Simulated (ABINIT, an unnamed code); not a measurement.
# MgS (F-43m): Bethe-Salpeter spectra with ABINIT, part 2 of 3

Aim: the absorption spectrum of MgS (F-43m) with electron-hole interaction, and what each part of the kernel does.

ABINIT 10.8.3.22 (patched build) and the unnamed code; LDA and many-body steps on it, plane waves. Known limits of the many-body steps: not at the basis limit; coarse k mesh; bindings not settled in the k mesh.

So far. Step 4 (Self-energy, 4×4×4 mesh, 30 bands, screening to 98 eV): The gap on the mesh goes from 3.17 eV to 4.90 eV, a correction of +1.74 eV. Step 5 (Excitons): The lowest state lies at 4.243 eV, 0.659 eV under the direct gap.

**6. Triplet (no exchange term)**

Level of this step: Bethe-Salpeter equation on LDA with a scissors shift, plane waves, norm-conserving pseudopotentials (ABINIT).

The input, run.abi:

```
acell 3*1.0 Angstrom
rprim 
  -0.000000000000 2.833120046800 2.833120046800
  2.833120046800 -0.000000000000 2.833120046800
  2.833120046800 2.833120046800 -0.000000000000
ntypat 2
znucl 12 16
natom 2
typat 1 2
xred 
  0.000000000000 0.000000000000 0.000000000000
  0.750000000000 0.750000000000 0.750000000000
pp_dirpath "pseudos"
pseudos "Mg.upf, S.upf"
ecut 38
ngkpt 4 4 4
nshiftk 1
shiftk 0 0 0
kptopt 1
chksymbreak 0
istwfk *1
occopt 1
irdwfk 1
optdriver 99
bs_calctype 1
mbpt_sciss 1.737 eV
bs_loband 6
nband 10
bs_exchange_term 0
bs_coulomb_term 11
bs_coupling 0
bs_algorithm 1
bs_freq_mesh 0 9 0.05 eV
zcut 0.15 eV
ecuteps 3.6
ecutwfn 19
inclvkb 2
irdscr 1
indata_prefix "in"
outdata_prefix "out"
tmpdata_prefix "tmp"
```

The run is started by

```
$ abinit run.abi > log
```

Numbers of over 12 decimals in the logs are rounded to 6 here.

The program printed:

```text
.Version 10.8.3.22 of ABINIT. v10.8.2 released Aug 2026.

 Symmetries : space group F-4 3 m (#216); Bravais cF (face-center cubic)
[... echo of the input left out ...]
== DATASET  1 ==================================================================
-   mpi_nproc: 1, omp_nthreads: -1 (-1 if OMP is not activated)

--- !DatasetInfo
iteration_state: {dtset: 1, }
dimensions: {natom: 2, nkpt: 8, mband: 10, nsppol: 1, nspinor: 1, nspden: 1, mpw: 1243, }
cutoff_energies: {ecut:  19.0, pawecutdg:  -1.0, }
electrons: {nelect:   1.60000000E+01, charge:   0.00000000E+00, occopt:   1.00000000E+00, tsmear:   1.00000000E-02, }

 Exciton: Calculation of dielectric properties by solving the Bethe-Salpeter equation
 in frequency domain and reciprocal space on a transitions basis set.
 Based on a program developed by L. Reining, V. Olevano, F. Sottile,
 S. Albrecht, and G. Onida. Incorporated in ABINIT by M. Giantomassi.

.Using double precision arithmetic ; gwpc =  8

[... cell and pseudopotentials left out ...]
--------------------------------------------------------------------------------

 ==== K-mesh for the wavefunctions ====
 Number of points in the irreducible wedge :     8
[... list of points left out ...]
 Together with 24 symmetry operations and time-reversal symmetry
 yields    64 points in the full Brillouin Zone.

 ==== Q-mesh for the screening function ====
 Number of points in the irreducible wedge :     8
[... list of points left out ...]
 Together with 24 symmetry operations and time-reversal symmetry
 yields    64 points in the full Brillouin Zone.

 vcoul_init : cutoff-mode = AUXILIARY_FUNCTION
 q-points for optical limit:   1
     1)      0.000010    0.000020    0.000030
 setmesh: FFT mesh size selected  =    24x   24x   24
[...]
q = (  0.852087  0.852087  0.000000) [r.l.u.]
 Number of electrons calculated from density =   15.9570; Expected =   16.0000
 average of density, n =  0.051991
 r_s =    1.6621
 omega_plasma =   21.9948 [eV]

. Writing resonant excitonic Hamiltonian on file out_BSR; file size=   0.00 [Gb].
 Direct diagonalization of the resonant excitonic Hamiltonian, Matrix size= 384
. Using LAPACK sequential version.
 Excitonic eigenvalues in eV up to n=   32
   4.21718   4.21894   4.22022   5.62277   5.64738   5.65335   5.76723   5.80097
   5.80424   5.82397   5.82529   5.84333   5.95564   5.96376   5.96525   5.97682
   5.97724   5.98677   5.98775   5.98833   5.99339   5.99435   6.02432   6.02517
   6.02617   6.27815   6.28003   6.28989   6.29448   6.29640   6.29729   6.30456

 First excitonic eigenvalue=    4.22 [eV]
 Last  excitonic eigenvalue=   11.77 [eV]

 GW  direct gap       4.90  0.00 [eV]
 EXC direct gap       4.22  0.00 [eV]
 EXC binding energy   0.69  0.00 [eV]

 Excitonic eigenvalues up to the GW energy gap [eV]
  1 (  4.22  0.00)
  2 (  4.22  0.00)
  3 (  4.22  0.00)

 Macroscopic dielectric function:
 omega [eV] <KS_RPA_nlf>  <GW_RPA_nlf>  <BSE>
   0.0000   4.2504   0.0000   3.4737   0.0000   4.0342   0.0000
   0.0500   4.2507   0.0018   3.4738   0.0007   4.0344   0.0014
   0.1000   4.2516   0.0036   3.4741   0.0014   4.0351   0.0027
[...]
0.4000   4.2694   0.0144   3.4813   0.0057   4.0486   0.0109
   0.4500   4.2745   0.0163   3.4833   0.0065   4.0525   0.0123

 Writing KS-RPA macroscopic dielectric function without local fields to file: out_RPA_NLF_MDF
 Writing GW-RPA macroscopic dielectric function without local fields to file: out_GW_NLF_MDF
 Writing EXC Macroscopic dielectric function to file: out_EXC_MDF

== END DATASET(S) ==============================================================
================================================================================

 -outvars: echo values of variables after computation  --------
           etotal      0.0000000000E+00
            nband          10
             nkpt           8
          spgroup         216
 [... the other variables as echoed above ...]

 Calculation completed.
```

Hardware: 1 MPI rank of Arm Neoverse V2, shared host.

The lowest triplet lies at 4.217 eV; without spin-orbit coupling triplets are dark, so no spectrum is read.

**7. Beyond Tamm-Dancoff**

run.abi: that of step 6 with these lines changed.

```diff
@@ -28,5 +28,5 @@
 nband 10
-bs_exchange_term 0
+bs_exchange_term 1
 bs_coulomb_term 11
-bs_coupling 0
+bs_coupling 1
 bs_algorithm 1
```

The run is started by

```
$ abinit run.abi > log
```

The program printed:

```text
.Version 10.8.3.22 of ABINIT. v10.8.2 released Aug 2026.

 Symmetries : space group F-4 3 m (#216); Bravais cF (face-center cubic)
[... echo of the input left out ...]
== DATASET  1 ==================================================================
-   mpi_nproc: 1, omp_nthreads: -1 (-1 if OMP is not activated)

--- !DatasetInfo
iteration_state: {dtset: 1, }
dimensions: {natom: 2, nkpt: 8, mband: 10, nsppol: 1, nspinor: 1, nspden: 1, mpw: 1243, }
cutoff_energies: {ecut:  19.0, pawecutdg:  -1.0, }
electrons: {nelect:   1.60000000E+01, charge:   0.00000000E+00, occopt:   1.00000000E+00, tsmear:   1.00000000E-02, }

 Exciton: Calculation of dielectric properties by solving the Bethe-Salpeter equation
 in frequency domain and reciprocal space on a transitions basis set.
 Based on a program developed by L. Reining, V. Olevano, F. Sottile,
 S. Albrecht, and G. Onida. Incorporated in ABINIT by M. Giantomassi.

.Using double precision arithmetic ; gwpc =  8

[... cell and pseudopotentials left out ...]
--------------------------------------------------------------------------------

 ==== K-mesh for the wavefunctions ====
 Number of points in the irreducible wedge :     8
[... list of points left out ...]
 Together with 24 symmetry operations and time-reversal symmetry
 yields    64 points in the full Brillouin Zone.

 ==== Q-mesh for the screening function ====
 Number of points in the irreducible wedge :     8
[... list of points left out ...]
 Together with 24 symmetry operations and time-reversal symmetry
 yields    64 points in the full Brillouin Zone.

 vcoul_init : cutoff-mode = AUXILIARY_FUNCTION
 q-points for optical limit:   1
     1)      0.000010    0.000020    0.000030
 setmesh: FFT mesh size selected  =    24x   24x   24
[...]
q = (  0.983905  0.000000  0.000000) [r.l.u.]
 q = (  0.000000  0.983905  0.000000) [r.l.u.]
 q = (  0.000000  0.000000  0.983905) [r.l.u.]
 q = (  0.000000  0.852087  0.852087) [r.l.u.]
 q = (  0.852087  0.000000  0.852087) [r.l.u.]
 q = (  0.852087  0.852087  0.000000) [r.l.u.]
 Number of electrons calculated from density =   15.9570; Expected =   16.0000
 average of density, n =  0.051991
 r_s =    1.6621
 omega_plasma =   21.9948 [eV]

. Writing resonant excitonic Hamiltonian on file out_BSR; file size=   0.00 [Gb].
. Writing coupling excitonic Hamiltonian on file out_BSC; file size=   0.00 [Gb].
. Direct diagonalization of the full excitonic Hamiltonian, Matrix size= 768
. Using LAPACK sequential version to solve FHv = ev with H positive definite.
 First excitonic eigenvalue:    4.25 [eV].
 Last  excitonic eigenvalue:   11.77 [eV].

 GW  direct gap       4.90  0.00 [eV]
 EXC direct gap       4.25  0.00 [eV]
 EXC binding energy   0.66  0.00 [eV]

 Excitonic eigenvalues up to the GW energy gap [eV]
385 (  4.25  0.00)
386 (  4.25  0.00)
387 (  4.25  0.00)

 Macroscopic dielectric function:
 omega [eV] <KS_RPA_nlf>  <GW_RPA_nlf>  <BSE>
   0.0000   4.2504   0.0000   3.4737   0.0000   3.7933  -0.0000
   0.0500   4.2507   0.0018   3.4738   0.0007   3.7935   0.0012
   0.1000   4.2516   0.0036   3.4741   0.0014   3.7940   0.0024
[...]
0.4000   4.2694   0.0144   3.4813   0.0057   3.8059   0.0095
   0.4500   4.2745   0.0163   3.4833   0.0065   3.8092   0.0108

 Writing KS-RPA macroscopic dielectric function without local fields to file: out_RPA_NLF_MDF
 Writing GW-RPA macroscopic dielectric function without local fields to file: out_GW_NLF_MDF
 Writing EXC Macroscopic dielectric function to file: out_EXC_MDF

== END DATASET(S) ==============================================================
================================================================================

 -outvars: echo values of variables after computation  --------
           etotal      0.0000000000E+00
            nband          10
             nkpt           8
          spgroup         216
 [... the other variables as echoed above ...]

 Calculation completed.
```

This step gave:

```
direct gap of the transition levels              : 4.902 eV
transitions in the window                        : 384
lowest state                                     : 4.25 eV
binding of the lowest state below the direct gap : 0.6520 eV
Coulomb term of one mesh cell                    : 0.6569 eV
```

The binding is 0.99 times the screened Coulomb term of one mesh cell (0.66 eV), so it is not shown settled.

The lowest state lies at 4.250 eV, 0.652 eV under the direct gap.

The ε₂ has structure finer than the step of the table below, so its rows give means over 0.5 eV, whole bins alone (the curve runs from 0 to 9 eV). Peaks (eV: height): BSE 4.25: 6.34, 5.75: 19.7, 6.85: 7.94, 7.60: 7.64; no electron-hole interaction 4.90: 3.48, 6.60: 11.0, 7.45: 15.2, 8.25: 11.0; Kohn-Sham, no shift 3.15: 3.44, 4.90: 11.0, 5.70: 15.1, 6.50: 11.1, 7.70: 5.64.

Mean over the three Cartesian directions of q; broadening 0.15 eV; transition window only. Limits: finite bands, cutoff and mesh; coarse k mesh; exciton not shown settled in the k mesh. Table of ε₂ by photon energy; means over each step:

| photon energy (eV) | BSE | no electron-hole interaction | Kohn-Sham, no shift |
| --- | --- | --- | --- |
| 0.5 | 0.0121 | 0.00723 | 0.0183 |
| 1.0 | 0.0255 | 0.0149 | 0.0398 |
| 1.5 | 0.0421 | 0.0238 | 0.0698 |
| 2.0 | 0.0651 | 0.0347 | 0.124 |
| 2.5 | 0.102 | 0.0492 | 0.286 |
| 3.0 | 0.173 | 0.0704 | 1.87 |
| 3.5 | 0.389 | 0.107 | 1.08 |
| 4.0 | 2.57 | 0.191 | 0.738 |
| 4.5 | 2.69 | 0.688 | 3.23 |
| 5.0 | 1.30 | 2.15 | 8.84 |
| 5.5 | 8.63 | 0.648 | 9.88 |
| 6.0 | 8.51 | 1.29 | 6.43 |
| 6.5 | 5.39 | 7.51 | 8.01 |
| 7.0 | 4.88 | 7.54 | 4.30 |
| 7.5 | 5.37 | 10.5 | 4.47 |
| 8.0 | 3.55 | 6.31 | 4.13 |
| 8.5 | 2.36 | 6.49 | 1.12 |

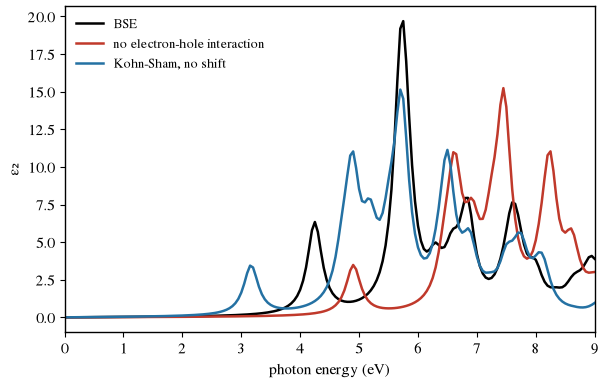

ε₂ against photon energy.

**8. RPA with local fields (no direct term)**

run.abi: that of step 7 with these lines changed.

```diff
@@ -27,8 +27,8 @@
 bs_loband 6
-nband 10
+nband 12
 bs_exchange_term 1
-bs_coulomb_term 11
-bs_coupling 1
-bs_algorithm 1
-bs_freq_mesh 0 9 0.05 eV
+bs_coulomb_term 0
+bs_coupling 0
+bs_algorithm 2
+bs_freq_mesh 0 11 0.1 eV
 zcut 0.15 eV
@@ -38,2 +38,4 @@
 irdscr 1
+bs_haydock_niter 300
+bs_haydock_tol -0.02 0
 indata_prefix "in"
```

The run is started by

```
$ abinit run.abi > log
```

The program printed:

```text
.Version 10.8.3.22 of ABINIT. v10.8.2 released Aug 2026.

 Symmetries : space group F-4 3 m (#216); Bravais cF (face-center cubic)
[... echo of the input left out ...]
== DATASET  1 ==================================================================
-   mpi_nproc: 1, omp_nthreads: -1 (-1 if OMP is not activated)

--- !DatasetInfo
iteration_state: {dtset: 1, }
dimensions: {natom: 2, nkpt: 8, mband: 12, nsppol: 1, nspinor: 1, nspden: 1, mpw: 1243, }
cutoff_energies: {ecut:  19.0, pawecutdg:  -1.0, }
[...]
0.1000   4.8906   0.0038   4.0088   0.0016   3.7710   0.0013
   0.2000   4.8944   0.0076   4.0103   0.0031   3.7723   0.0027
[...]
0.8000   4.9726   0.0324   4.0421   0.0129   3.7993   0.0110
   0.9000   4.9956   0.0371   4.0512   0.0146   3.8071   0.0124

== END DATASET(S) ==============================================================
================================================================================

 -outvars: echo values of variables after computation  --------
           etotal      0.0000000000E+00
            nband          12
             nkpt           8
          spgroup         216
 [... the other variables as echoed above ...]

 Calculation completed.
```

Hardware: 1 MPI rank.

Numbers from this step:

- direct gap of the transition levels: 4.902 eV
- transitions in the window: 768

**9. Dielectric constant by perturbation theory**

This step: unnamed code; DFT, LDA, linear response to an electric field, plane waves, PAW.

ε∞ sets how strongly the crystal screens. Perturbation theory gives it with local fields and without a sum over empty bands.

The input, input.yaml:

```yaml
crystal:
  lattice:
    - [0.0, 2.8331200468, 2.8331200468]
    - [2.8331200468, 0.0, 2.8331200468]
    - [2.8331200468, 2.8331200468, 0.0]
  atoms:
    - { symbol: Mg, position: [0.0, 0.0, 0.0] }
    - { symbol: S, position: [0.75, 0.75, 0.75] }
kpoints:
  mp_grid: { grid: [6, 6, 6] }
hamiltonian:
  xc: lda
scf:
  occupations: { method: fixed }
dielectric: {}
```

The run is started by

```
$ dft run input.yaml --threads 1 --pin off --max-ram 1382MiB --backend cpu --events-out ev --progress --plain --runs-dir out
```

The program printed:

```text
Engine: dft, aarch64-unknown-linux-gnu
Pseudopotentials: kind: paw
Pseudopotential: Mg, paw, valence charge 10, recommended cutoff 420 eV (normal), Mg.paw
Pseudopotential: S, paw, valence charge 6, recommended cutoff 420 eV (normal), S.paw
Functional definition: SPW92
  exchange = slater_x
  correlation = pw_c
Crystal: 2 atoms, lattice volume = 45.480 Å³
[...]
site 0:
         1.89172   -0.00000   -0.00000
         0.00000    1.89172    0.00000
        -0.00000    0.00000    1.89172
    site 1:
        -1.89172    0.00000    0.00000
        -0.00000   -1.89172   -0.00000
         0.00000   -0.00000   -1.89172
  Z* charge neutrality: 2.204e-4 e pre-enforcement
  solved inside a basis spanned on kpoints, on 6×6×6 k-points, its susceptibility summed on 10×10×10: ε∞ is read to err by 9.6e-3, Z* by 1.1e-2 e (field_mesh: kpoints solves on kpoints); Z* is corrected for what the basis lacks
[key lines of the parts left out:]
SCF converged after 7 iterations
Free energy (F): -2773.992060 eV
Fermi energy:    2.900154 eV
```

Elapsed: 13 s, on 1 thread; peak memory 0.35 GiB.

The field response gives a mean ε∞ of 4.19, which the model screening below takes as its input.

**10. Model screening**

This step: ABINIT 10.8.3.22 (patched build); Bethe-Salpeter equation on LDA with a scissors shift, plane waves, norm-conserving pseudopotentials.

run.abi: that of step 8 with these lines changed.

```diff
@@ -29,3 +29,3 @@
 bs_exchange_term 1
-bs_coulomb_term 0
+bs_coulomb_term 21
 bs_coupling 0
@@ -37,3 +37,4 @@
 inclvkb 2
-irdscr 1
+mdf_epsinf 4.19
+irdden 1
 bs_haydock_niter 300
```

The run is started by

```
$ abinit run.abi > log
```

The program printed:

```text
.Version 10.8.3.22 of ABINIT. v10.8.2 released Aug 2026.

 Symmetries : space group F-4 3 m (#216); Bravais cF (face-center cubic)
[... echo of the input left out ...]
== DATASET  1 ==================================================================
-   mpi_nproc: 1, omp_nthreads: -1 (-1 if OMP is not activated)

--- !DatasetInfo
iteration_state: {dtset: 1, }
dimensions: {natom: 2, nkpt: 8, mband: 12, nsppol: 1, nspinor: 1, nspden: 1, mpw: 1243, }
cutoff_energies: {ecut:  19.0, pawecutdg:  -1.0, }
[...]
0.1000   4.8906   0.0038   4.0088   0.0016   4.3896   0.0025
   0.2000   4.8944   0.0076   4.0103   0.0031   4.3921   0.0050
[...]
0.8000   4.9726   0.0324   4.0421   0.0129   4.4429   0.0208
   0.9000   4.9956   0.0371   4.0512   0.0146   4.4577   0.0237

== END DATASET(S) ==============================================================
================================================================================

 -outvars: echo values of variables after computation  --------
           etotal      0.0000000000E+00
            nband          12
             nkpt           8
          spgroup         216
 [... the other variables as echoed above ...]

 Calculation completed.
```

Numbers from this step:

| Property | Result |
| --- | --- |
| direct gap of the transition levels | 4.902 eV |
| transitions in the window | 768 |
| Coulomb term of one mesh cell | 0.6842 eV |

The ε₂ has structure finer than the step of the table below, so its rows give means over 0.5 eV, whole bins alone (the curve runs from 0 to 10.9 eV). Peaks (eV: height): BSE 4.20: 5.65, 5.80: 19.1, 6.80: 8.88, 7.60: 7.72, 9.30: 7.45; no electron-hole interaction 4.90: 3.49, 6.60: 11.0, 7.40: 14.2, 8.20: 10.9, 9.90: 9.17; Kohn-Sham, no shift 3.20: 3.33, 4.90: 11.1, 5.70: 15.2, 6.50: 11.2, 8.10: 9.69, 9.60: 5.75.

Mean over the three Cartesian directions of q; broadening 0.15 eV; transition window only. Limits: finite bands, cutoff and mesh; coarse k mesh; exciton not shown settled in the k mesh. The ε₂ by photon energy; means over each step:

```csv
photon energy (eV),BSE,no electron-hole interaction,"Kohn-Sham, no shift"
0.5,0.0127,0.00792,0.0196
1.0,0.0268,0.0164,0.0424
1.5,0.0441,0.0261,0.0739
2.0,0.0675,0.0378,0.130
2.5,0.104,0.0532,0.299
3.0,0.176,0.0756,1.83
3.5,0.395,0.113,1.14
4.0,2.53,0.201,0.764
4.5,2.36,0.737,3.34
5.0,1.23,2.11,8.72
5.5,7.40,0.675,9.86
6.0,10.1,1.35,6.66
6.5,6.37,7.42,8.05
7.0,4.93,7.74,4.54
7.5,5.41,10.4,5.65
8.0,3.73,6.40,7.91
8.5,2.56,6.63,2.90
9.0,4.88,3.99,2.92
9.5,4.32,7.38,4.65
10.0,2.06,5.83,3.06
10.5,3.34,2.39,1.63
```

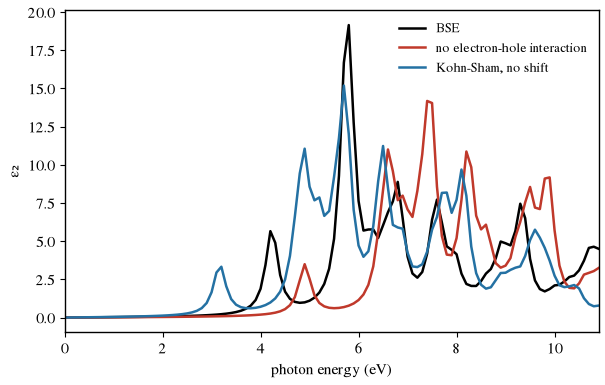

ε₂, plotted against photon energy.

**11. Empty states on the mesh, 4×4×4 mesh, 22 bands**

This step: DFT, LDA, plane waves, norm-conserving pseudopotentials.

The input, run.abi:

```
acell 3*1.0 Angstrom
rprim 
  -0.000000000000 2.833120046800 2.833120046800
  2.833120046800 -0.000000000000 2.833120046800
  2.833120046800 2.833120046800 -0.000000000000
ntypat 2
znucl 12 16
natom 2
typat 1 2
xred 
  0.000000000000 0.000000000000 0.000000000000
  0.750000000000 0.750000000000 0.750000000000
pp_dirpath "pseudos"
pseudos "Mg.upf, S.upf"
ecut 38
ngkpt 4 4 4
nshiftk 1
shiftk 0.11 0.21 0.31
kptopt 3
chksymbreak 0
iscf -2
irdden 1
istwfk *1
nband 22
nbdbuf 4
tolwfr 1e-09
nstep 60
prtvol 0
indata_prefix "in"
outdata_prefix "out"
tmpdata_prefix "tmp"
```

The run is started by

```
$ abinit run.abi > log
```

The program printed:

```text
.Version 10.8.3.22 of ABINIT. v10.8.2 released Aug 2026.

 Symmetries : space group F-4 3 m (#216); Bravais cF (face-center cubic)
[... echo of the input left out ...]
== DATASET  1 ==================================================================
-   mpi_nproc: 1, omp_nthreads: -1 (-1 if OMP is not activated)

--- !DatasetInfo
iteration_state: {dtset: 1, }
dimensions: {natom: 2, nkpt: 64, mband: 22, nsppol: 1, nspinor: 1, nspden: 1, mpw: 3458, }
cutoff_energies: {ecut:  38.0, pawecutdg:  -1.0, }
[...]
-2.63992   -1.44285   -1.44285   -1.44285   -0.36452    0.04008    0.04637    0.04738
   0.17295    0.32835    0.33464    0.33556    0.42819    0.44043    0.54008    0.55247
   0.55579    0.56572    0.69065    0.89532    0.90210    0.92332
 prteigrs : prtvol=0 or 1, do not print more k-points.

== END DATASET(S) ==============================================================
================================================================================

 -outvars: echo values of variables after computation  --------
            nband          22
             nkpt          64
          spgroup         216
 [... the other variables as echoed above ...]

 Calculation completed.
```

Numbers from this step:

```yaml
gap: 3.417 eV
k_of_the_valence_top: 0.0275, 0.0525, 0.0775
k_of_the_conduction_bottom: 0.0275, 0.0525, 0.0775
least_direct_gap: 3.417 eV
k_points_computed: 64
lowest_point_of_the_top_converged_band_above_the_valence_top: 14.10 eV
```

On this mesh the gap is 3.417 eV.

(Continued in part 3 of 3.)

[Paths, hosts, dates, memory and timing lines, banners, echoed tables and standing remarks are left out of the program output.]

[Logs are printed without paths, hosts, clocks, repeated set-up lines and the standing remarks that a program may print on its own settings, such as how far it seeks lower states.]

[Runs of the session that timed out or met a known fault of the program may be left out.]

[Hosts, paths, dates, database ids (printed as entryN), source tags and the programs' standing remarks are cut or masked in the printed files.]

[G0W0 gaps are taken among the corrected bands and points alone; a level outside them can change the order at an edge.]

[Where the unnamed code stands beside ABINIT at settings called matched, ABINIT's density can come from a denser mesh and the files from another edition; pairs whose starting gaps differed by over 0.03 eV were left out, so agreement reads better than it is.]
